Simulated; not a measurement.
**Run report: HfO2, single-point calculation**

System: HfO2 (P2₁/c, 12 atoms in the cell).
Method: DFT HSE06, scalar-relativistic, plane waves, PAW, no spin polarisation (unnamed code).

The structure derives from an entry of the Crystallography Open Database. Figures and captions count atoms from 1; the log counts them from 0 in places.

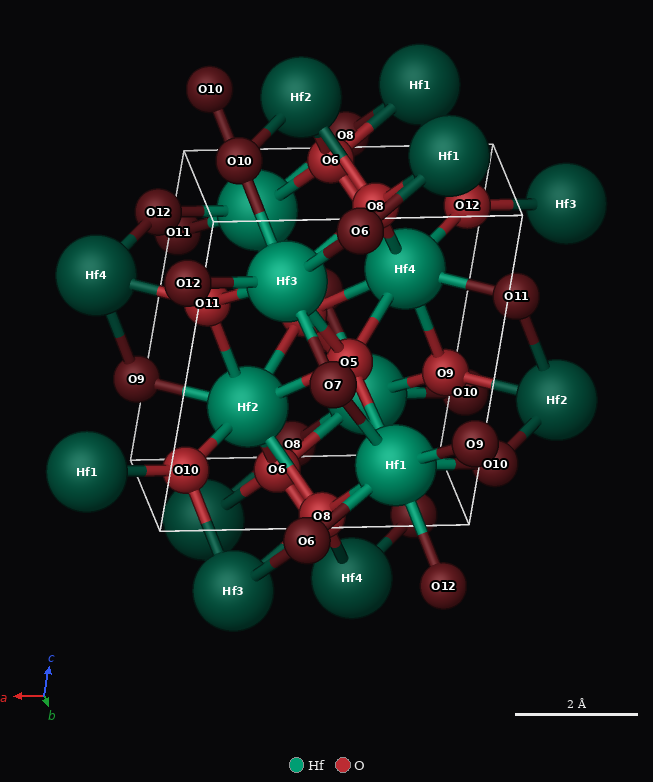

*The structure (ball-and-stick view of the cell of the calculation, seen at an oblique angle; neighbours outside the cell are drawn fainter; atoms are numbered from 1 in the order of the input).*

Near neighbours in the crystal (not all of them lie inside the picture): Hf has 7 O at 2.04 to 2.23 Å; O has 4 Hf at 2.14 to 2.23 Å; O has 3 Hf at 2.04 to 2.13 Å.

**Input**
```yaml
crystal:
  lattice:
    - [5.0959283743, 0.0, -0.0127878223]
    - [0.0, 5.1767655707, 0.0]
    - [-0.867987389, 0.0, 5.1992136662]
  atoms:
    - { symbol: Hf, position: [0.2771489378, 0.0429781053, 0.2081714124] }
    - { symbol: Hf, position: [0.7228510622, 0.5429781053, 0.2918285876] }
    - { symbol: Hf, position: [0.7228510622, 0.9570218947, 0.7918285876] }
    - { symbol: Hf, position: [0.2771489378, 0.4570218947, 0.7081714124] }
    - { symbol: O, position: [0.4471625092, 0.7581705711, 0.4799685542] }
    - { symbol: O, position: [0.5528374908, 0.2581705711, 0.0200314458] }
    - { symbol: O, position: [0.5528374908, 0.2418294289, 0.5200314458] }
    - { symbol: O, position: [0.4471625092, 0.7418294289, 0.9799685542] }
    - { symbol: O, position: [0.0711506406, 0.3371991068, 0.340995369] }
    - { symbol: O, position: [0.9288493594, 0.8371991068, 0.159004631] }
    - { symbol: O, position: [0.9288493594, 0.6628008932, 0.659004631] }
    - { symbol: O, position: [0.0711506406, 0.1628008932, 0.840995369] }
basis:
  ecutwfc: 420
kpoints:
  mp_grid: { grid: [4, 4, 4] }
  band_path:
    path:
      - [0.0, 0.0, 0.0]
      - [0.0, 0.5, 0.0]
      - [0.0, 0.5, 0.5]
      - [0.0, 0.0, 0.5]
      - [-0.5, 0.0, 0.5]
      - [-0.5, 0.5, 0.5]
      - [-0.5, 0.5, 0.0]
      - [-0.5, 0.0, 0.0]
    npoints: 1
hamiltonian:
  xc: hse06
scf:
  occupations: { method: fixed }
  n_extra_bands: 9
output:
  eigenvalues: true
```

Launch command:
```bash
dft run input.yaml --threads 8 --pin off --max-ram 22528MiB --backend cpu --events-out ev --progress --plain --runs-dir out
```

**Output**
```
scf.n_extra_bands = 9 over 76 filled bands (N_el = 152.0): the run solves 85 bands
Engine: dft, aarch64-unknown-linux-gnu
Pseudopotentials: kind: paw
Pseudopotential: Hf, paw, valence charge 26, recommended cutoff 420 eV (normal), Hf.paw
Pseudopotential: O, paw, valence charge 6, recommended cutoff 420 eV (normal), O.paw
Functional definition: HSE06
  parameter a = 0.25
  parameter omega = 0.11/bohr
  exchange = pbe_x - a*pbe_x_sr(omega) + a*exact_x_sr(omega)
  correlation = pbe_c
davidson cushion auto → on  (no smearing: the cushion is to keep the highest requested band from converging to the state above it; pin scf.eigensolver.cushion to override)
Crystal: 12 atoms, lattice volume = 137.100 Å³
Basis set: ecut = 420 eV, 2685 PW (Γ)
Bands: 85, of which v1, the nominal top of the filled ones, is band 76 counted from 1 (75 counted from 0)
Symmetry: 4 space group operations
Space group: P21/c (ITA 14), of the structure as read, at distance tolerance 5.2e-5 Å
k-points: 30 of 64
Non-local potential: Hf, projectors of the file, l = 0: 3, l = 1: 2, l = 2: 2, l = 3: 3
Non-local potential: O, projectors of the file, l = 0: 2, l = 1: 2, l = 2: 1
PAW form: soft (Blöchl's): semilocal exchange-correlation on the pseudo side does not see the compensation charge
PAW frozen core: Hf, regenerated for the run's functional, and the local potential with it (the file was generated under x = pbe(κ = 0.804, μ = 0.2195149727645171), c = pbe(β = 0.06672455060314922))
PAW frozen core: O, regenerated for the run's functional, and the local potential with it (the file was generated under x = pbe(κ = 0.804, μ = 0.2195149727645171), c = pbe(β = 0.06672455060314922))
PAW one-centre angular grid: Hf, 590 points (default); XC on 64 Gauss nodes
PAW one-centre angular grid: O, 110 points (default); XC on 96 Gauss nodes
Initial density: superposition of atomic densities (neutral atoms: chi_scale 0, normalization atom), corrected by the library's trained network
Initial wavefunctions: pseudopotential atomic-orbital guess
Functional: x = pbe(κ = 0.804, μ = 0.2195149727645171), c = pbe(β = 0.06672455060314922), warm-up for x = pbe(κ = 0.804, μ = 0.2195149727645171) + 0.25 (exact − pbe) at short range (hse, ω = 0.20786987370883472 Å⁻¹), c = pbe(β = 0.06672455060314922); HSE06 as pw.x's `hse` composes it (authors' and Libxc's form: `xc: wpbeh`)
SCF iter   1: F=—  HF=-67446.626283 eV  |F-HF|=—  |Δ(HF+E_count)|=         —  Δρ=3.22e-3  dr2=6.44e-3  ethr=1.77e-3  ⟨swp⟩=5.5  Hψ=10510  notcnv=0
preconditioner: auto → none  [insulator: Δε(μ)=4.074 eV  Ē_g=17.283 eV  n_scr=48 (ndim 8)  ℏωp=38.1 eV  f_vac=0.074]
SCF iter   2: F=—  HF=-67446.630675 eV  |F-HF|=—  |Δ(HF+E_count)|=   4.39e-3  Δρ=1.90e-3  dr2=2.96e-3  ethr=4.24e-6  ⟨swp⟩=4.4  Hψ=9897  notcnv=0  defer=1
SCF iter   3: F=-67446.630523 eV  HF=-67446.630405 eV  |F-HF|=1.18e-4  |Δ(HF+E_count)|=   2.70e-4  Δρ=9.76e-4  dr2=5.15e-4  ethr=1.95e-6  ⟨swp⟩=3.1  Hψ=6652  notcnv=0
SCF 1 stopped early in 3 iterations: F = -67446.630523 eV  dr2 = 5.15e-4
  greatest PAW one-centre occupation: 0.999 electrons in one spin orbital (limit 2), on the Hf atom at site 3 (counted from 0), in its partial waves of l = 0
Initial density: handed on by an earlier stage of this run
Initial wavefunctions: those handed on with the density
Functional: x = pbe(κ = 0.804, μ = 0.2195149727645171) + 0.25 (exact − pbe) at short range (hse, ω = 0.20786987370883472 Å⁻¹), c = pbe(β = 0.06672455060314922); HSE06 as pw.x's `hse` composes it (authors' and Libxc's form: `xc: wpbeh`)
Exchange kernel: α = 0.2500, screened, ω = 0.2079 Å⁻¹, Wigner–Seitz truncation, v(0) = 1045.8454 eV·Å³, q-mesh 4×4×4, nearest image of the exchange supercell L = 20.38 Å, pair-density grid 30×30×30, without the augmentation charges, whose exchange is taken in its separable form by FFT convolution over the k-point mesh (sized by the pseudopotential files, 36×36×36 at the most), smooth part of the exact exchange by density-matrix convolution
Frozen-core exchange: fock
SCF iter   1: F=—  HF=-67447.556501 eV  |F-HF|=—  |Δ(HF+E_count)|=         —  Δρ=1.06e-2  dr2=1.60e-1  ethr=3.39e-6  ⟨swp⟩=6.2  Hψ=13631  notcnv=0
preconditioner: auto → none  [insulator: Δε(μ)=5.855 eV  Ē_g=20.715 eV  n_scr=48 (ndim 8)  ℏωp=38.1 eV  f_vac=0.076]
SCF iter   2: F=—  HF=-67447.348431 eV  |F-HF|=—  |Δ(HF+E_count)|=   2.08e-1  Δρ=7.26e-3  dr2=4.63e-2  ethr=3.39e-6  ⟨swp⟩=4.0  Hψ=10113  notcnv=0
SCF iter   3: F=—  HF=-67447.335984 eV  |F-HF|=—  |Δ(HF+E_count)|=   1.24e-2  Δρ=2.29e-3  dr2=1.18e-2  ethr=3.39e-6  ⟨swp⟩=4.0  Hψ=9744  notcnv=0
SCF iter   4: F=—  HF=-67447.414692 eV  |F-HF|=—  |Δ(HF+E_count)|=   7.87e-2  Δρ=2.15e-3  dr2=7.22e-3  ethr=2.68e-6  ⟨swp⟩=4.0  Hψ=9498  notcnv=0
SCF iter   5: F=—  HF=-67447.411643 eV  |F-HF|=—  |Δ(HF+E_count)|=   3.05e-3  Δρ=1.10e-3  dr2=1.44e-3  ethr=2.68e-6  ⟨swp⟩=3.9  Hψ=7754  notcnv=0
iter 6 solved again at ethr=1.46e-8 eV; its pass at ethr=8.35e-7 eV (dr2=2.22e-5 eV) is discarded
SCF iter   6: F=—  HF=-67447.411253 eV  |F-HF|=—  |Δ(HF+E_count)|=   3.90e-4  Δρ=1.98e-4  dr2=1.66e-4  ethr=1.46e-8  ⟨swp⟩=3.0  Hψ=13091  notcnv=0
SCF iter   7: F=—  HF=-67447.412675 eV  |F-HF|=—  |Δ(HF+E_count)|=   1.42e-3  Δρ=3.38e-4  dr2=1.79e-4  ethr=1.36e-8  ⟨swp⟩=4.9  Hψ=10039  notcnv=0
SCF iter   8: F=-67447.412613 eV  HF=-67447.412614 eV  |F-HF|=1.67e-6  |Δ(HF+E_count)|=   6.01e-5  Δρ=3.63e-5  dr2=4.35e-6  ethr=1.36e-8  ⟨swp⟩=4.0  Hψ=8049  notcnv=0
SCF 2 stopped early in 8 iterations: F = -67447.412613 eV  dr2 = 4.35e-6
  greatest PAW one-centre occupation: 1.002 electrons in one spin orbital (limit 2), on the Hf atom at site 3 (counted from 0), in its partial waves of l = 0
hybrid outer 1: dexx = +8.659e-2 eV, tail = 4.14e-3 eV
Exchange kernel: α = 0.2500, screened, ω = 0.2079 Å⁻¹, Wigner–Seitz truncation, v(0) = 1045.8454 eV·Å³, q-mesh 4×4×4, nearest image of the exchange supercell L = 20.38 Å, pair-density grid 30×30×30, without the augmentation charges, whose exchange is taken in its separable form by FFT convolution over the k-point mesh (sized by the pseudopotential files, 36×36×36 at the most), smooth part of the exact exchange by density-matrix convolution
Frozen-core exchange: fock
SCF iter   1: F=—  HF=-67447.410267 eV  |F-HF|=—  |Δ(HF+E_count)|=         —  Δρ=1.24e-4  dr2=9.48e-6  ethr=1.36e-5  ⟨swp⟩=2.1  Hψ=5614  notcnv=0
preconditioner: auto → none  [insulator: Δε(μ)=5.673 eV  Ē_g=20.465 eV  n_scr=48 (ndim 8)  ℏωp=38.1 eV  f_vac=0.082]
SCF iter   2: F=—  HF=-67447.410288 eV  |F-HF|=—  |Δ(HF+E_count)|=   2.08e-5  Δρ=5.04e-5  dr2=1.56e-6  ethr=5.46e-9  ⟨swp⟩=5.0  Hψ=9798  notcnv=0
SCF iter   3: F=—  HF=-67447.410288 eV  |F-HF|=—  |Δ(HF+E_count)|=   5.44e-8  Δρ=2.36e-5  dr2=2.30e-7  ethr=8.10e-10  ⟨swp⟩=3.0  Hψ=6426  notcnv=0
SCF iter   4: F=-67447.410289 eV  HF=-67447.410289 eV  |F-HF|=8.87e-8  |Δ(HF+E_count)|=   1.06e-6  Δρ=9.94e-6  dr2=9.71e-8  ethr=8.64e-11  ⟨swp⟩=5.7  Hψ=8814  notcnv=0
SCF 3 converged in 4 iterations: F = -67447.410289 eV  dr2 = 9.71e-8
  greatest PAW one-centre occupation: 1.003 electrons in one spin orbital (limit 2), on the Hf atom at site 3 (counted from 0), in its partial waves of l = 0
```

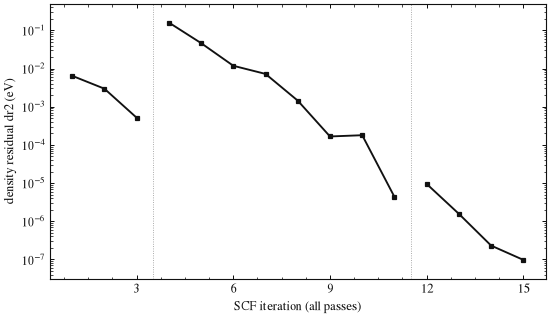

*Convergence of the self-consistent field: density residual dr2 against the SCF iteration. The run starts with a semilocal functional; after that each stretch between dotted lines is one SCF of the hybrid functional between two exact rebuilds of the exchange operator by the outer loop. Early passes are stopped at a loose threshold.*

The passes take 3, 8 and 4 iterations.

```
hybrid outer 2: dexx = +8.844e-6 eV, tail = 7.98e-7 eV, Δε = 8.44e-3 eV (about 3.74e-4 eV left of the loop's levels)
NSCF: frozen V_eff on 8 k-points
hybrid SCF converged: 2 outer / 12 inner (+3 warm-up), last move |dexx| = 8.84e-6 eV, tail = 7.98e-7 eV
Stability not checked: this state was not tested for a lower state beside it, because the functional holds exact exchange (a hybrid, or Hartree-Fock), whose exchange loop this test does not read (fock_operator; see scf.lower_state_search)
Free energy (F): -67447.410289 eV
Frozen-core exchange: fock
Harris-Foulkes:  -67447.410289 eV  (|F-HF|=8.87e-8)
Internal energy: -67447.410289 eV  (E = F + TS)
E sigma→0 (E₀):  -67447.410289 eV
Fermi energy:    13.252457 eV
--- Per-component energies (eV) ---
  E_band       = -357.146296
  E_kinetic    = 3086.070623
  E_local      = -24449.284553  (includes V_loc(G=0)·N_el)
  E_nonlocal   = -4656.437095
  E_hartree    = 11191.312595
  E_xc         = -1419.669268
  E_vxc        = -1438.551436  (∫ρ·V_xc dr)
  E_exx        = -618.631006  (= α·E_x^exact, valence–valence)
  E_paw        = -28674.012923  (= ΣΔE_a)
  E_vpaw       = 5955.678879  (= ΣTr[D̂ρ^β])
  E_aug_tail   = 0.019697  (compensation charges beyond the density's cutoff)
  E_ewald      = -21911.173167
  E_core_change = 4.394808  (= ΣΔE_core)
  E_smearing   = -0.000000  (= −TS)
  E_closure    = -0.000000  (closes the sum)
  Σ components = -67447.410289   (vs F -67447.410289, Δ=-1.46e-11)
--- Band table (eV; the first three rows and the last of 30) ---
  k-point 0: bands = ["-49.7047", "-49.6796", "-49.6758", "-49.6748", "-17.5441", "-17.5031", "-17.4876", "-17.2180", "-17.1454", "-17.1037", "-17.0532", "-17.0261", "-16.9830", "-16.9620", "-16.9157", "-16.8423", "-6.5750", "-5.1645", "-5.0029", "-4.9657", "-4.4055", "-4.3360", "-4.1855", "-4.0687", "0.4273", "0.4382", "0.4391", "0.4406", "0.4449", "0.4469", "0.4548", "0.4566", "0.4566", "0.4600", "0.4617", "0.4650", "0.4650", "0.4652", "0.4717", "0.4720", "0.4775", "0.4786", "0.4801", "0.4825", "0.4837", "0.4967", "0.5052", "0.5054", "0.5208", "0.5370", "0.5477", "0.5881", "7.3380", "7.4302", "8.0036", "8.2172", "8.3011", "8.7404", "9.5875", "9.8634", "10.0204", "10.2403", "10.2709", "10.5037", "11.0308", "11.1720", "11.2179", "11.2565", "11.4774", "11.9876", "12.0147", "12.1533", "12.6458", "12.7120", "13.0420", "13.2525", "19.4305", "20.1476", "20.1915", "20.5775", "20.7775", "20.9466", "21.1638", "21.5538", "21.6494"]
  k-point 1: bands = ["-49.7008", "-49.6825", "-49.6759", "-49.6757", "-17.4978", "-17.4462", "-17.4256", "-17.2703", "-17.2128", "-17.0624", "-17.0616", "-17.0421", "-16.9894", "-16.9570", "-16.9276", "-16.9170", "-6.3056", "-5.1042", "-5.0694", "-4.9864", "-4.5010", "-4.3598", "-4.2928", "-4.1167", "0.4269", "0.4342", "0.4399", "0.4428", "0.4444", "0.4473", "0.4552", "0.4556", "0.4596", "0.4604", "0.4613", "0.4638", "0.4660", "0.4669", "0.4695", "0.4740", "0.4756", "0.4793", "0.4793", "0.4841", "0.4890", "0.4902", "0.5051", "0.5110", "0.5223", "0.5335", "0.5427", "0.5715", "7.5219", "7.7739", "8.2861", "8.4108", "8.6063", "8.9056", "9.3098", "9.6393", "9.6699", "10.1758", "10.4532", "10.5312", "10.7500", "11.0521", "11.1314", "11.3048", "11.5975", "11.6847", "11.8514", "12.2227", "12.3573", "12.6325", "12.8538", "13.0425", "19.5222", "19.8926", "20.1474", "20.6038", "20.9868", "21.0832", "21.6116", "21.8006", "21.8167"]
  k-point 2: bands = ["-49.6915", "-49.6915", "-49.6760", "-49.6760", "-17.3812", "-17.3812", "-17.3514", "-17.3514", "-17.2166", "-17.2166", "-17.0181", "-17.0181", "-17.0026", "-17.0026", "-16.9477", "-16.9477", "-5.6543", "-5.6543", "-4.9987", "-4.9987", "-4.4542", "-4.4542", "-4.2764", "-4.2764", "0.4282", "0.4282", "0.4437", "0.4437", "0.4477", "0.4477", "0.4556", "0.4556", "0.4568", "0.4568", "0.4622", "0.4622", "0.4690", "0.4690", "0.4703", "0.4703", "0.4761", "0.4761", "0.4802", "0.4802", "0.4925", "0.4925", "0.5188", "0.5188", "0.5273", "0.5273", "0.5392", "0.5392", "8.0302", "8.0302", "8.6426", "8.6426", "8.8214", "8.8214", "9.4288", "9.4288", "9.7817", "9.7817", "10.2231", "10.2231", "10.6647", "10.6647", "11.1617", "11.1617", "11.5656", "11.5656", "12.2088", "12.2088", "12.2865", "12.2865", "12.7334", "12.7334", "19.6821", "19.6821", "20.2680", "20.2680", "21.2138", "21.2138", "21.8507", "21.8507", "22.0431"]
  k-point 29: bands = ["-49.6874", "-49.6874", "-49.6801", "-49.6801", "-17.5219", "-17.5219", "-17.4765", "-17.4765", "-17.0492", "-17.0492", "-16.9840", "-16.9840", "-16.9729", "-16.9729", "-16.9002", "-16.9002", "-5.6306", "-5.6306", "-5.2910", "-5.2910", "-4.2634", "-4.2634", "-4.1874", "-4.1874", "0.4365", "0.4365", "0.4427", "0.4427", "0.4504", "0.4504", "0.4513", "0.4513", "0.4646", "0.4646", "0.4660", "0.4660", "0.4689", "0.4689", "0.4710", "0.4710", "0.4758", "0.4758", "0.4774", "0.4774", "0.4873", "0.4873", "0.5017", "0.5017", "0.5236", "0.5236", "0.5461", "0.5461", "8.3682", "8.3682", "8.6192", "8.6192", "8.9938", "8.9938", "9.3847", "9.3847", "10.1287", "10.1287", "10.2486", "10.2486", "10.7529", "10.7529", "10.7595", "10.7595", "11.5386", "11.5386", "11.9604", "11.9604", "12.1006", "12.1006", "12.4749", "12.4749", "19.4995", "19.4995", "20.2507", "20.2507", "20.6988", "20.6988", "21.1861", "21.1861", "22.1985"]
```

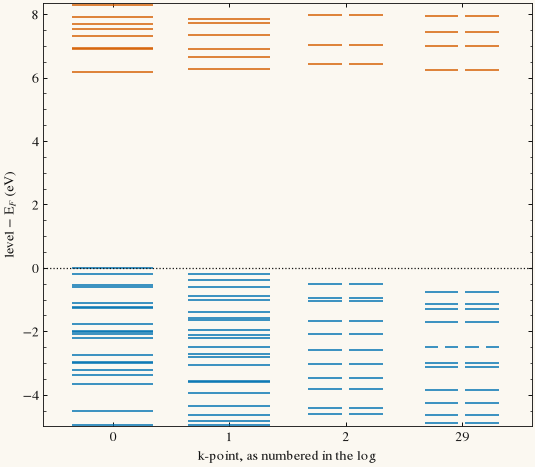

*Kohn–Sham levels near the Fermi level (dotted) at the few k-points that the log prints; levels within 0.02 eV of each other stand side by side.*

Among these points the highest filled and lowest empty levels are 6.18 eV apart; the gap on the full mesh, 5.67 eV, has an edge at a point that isn't printed.

**Summary**

```json
{"quantity": "outcome", "value": "converged"}
{"quantity": "space group (tolerance 0.01 Å)", "value": "P2₁/c (14)"}
{"quantity": "electrons treated", "value": "152"}
{"quantity": "free energy", "value": "−67447.4103 eV"}
{"quantity": "Fermi energy", "value": "13.252 eV"}
{"quantity": "gap on the k-point mesh", "value": "5.67 eV"}
{"quantity": "gap on the band path", "value": "5.67 eV"}
{"quantity": "hardware", "value": "8 threads of Arm Neoverse V2, 24 GiB of memory available, shared host"}
{"quantity": "wall time", "value": "1.7 min (CPU time 12 min)"}
{"quantity": "peak memory", "value": "5.2 GiB"}
```

**Notes**

Spin–orbit coupling is left out, which matters for Hf.
